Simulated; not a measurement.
# MnTlCl₃: magnetic order against temperature

MnTlCl₃ (space group Pm3̄m, No. 221); a = 5.069 Å. Classical Heisenberg spins (768 of them), simulated by Monte Carlo with exchange couplings computed with PBEsol with a Hubbard term (U − J = 4.0 eV on Mn, a chosen value on which the result depends).

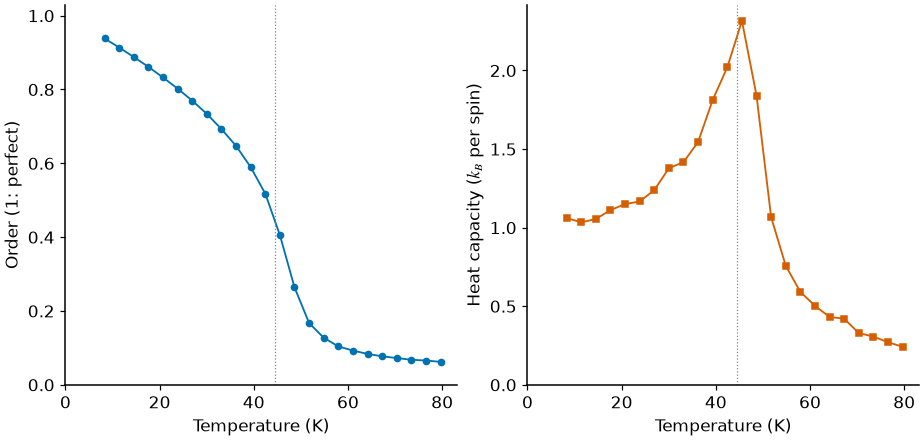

The heat capacity peaks near 45 K, where the antiferromagnetic order breaks down; the grid of temperatures makes this uncertain by some 3 K. Mean-field theory with the same couplings puts the transition at 69 K, about 50 % higher, because it leaves out the fluctuations of neighbouring spins. Couplings and temperature belong to the order that was computed; the real material may order differently. Above the peak a little order remains because the simulated piece of crystal is finite, and the scatter of the points is statistical. Towards low temperature the heat capacity tends to one k_B per spin, not to zero: the spins are classical vectors.

The structure is taken as given: this run doesn't tell whether it is the form that the compound takes at room conditions.

Measured cost: 2.5 min on 4 threads of Arm Neoverse V1, shared host (SCF, exchange couplings and bands, from a saved state, PBEsol+U, spin-polarised, MnTlCl3, 10 atoms, k-mesh 3×6×6, cutoff 420 eV). The earlier runs whose files it reads are not counted.
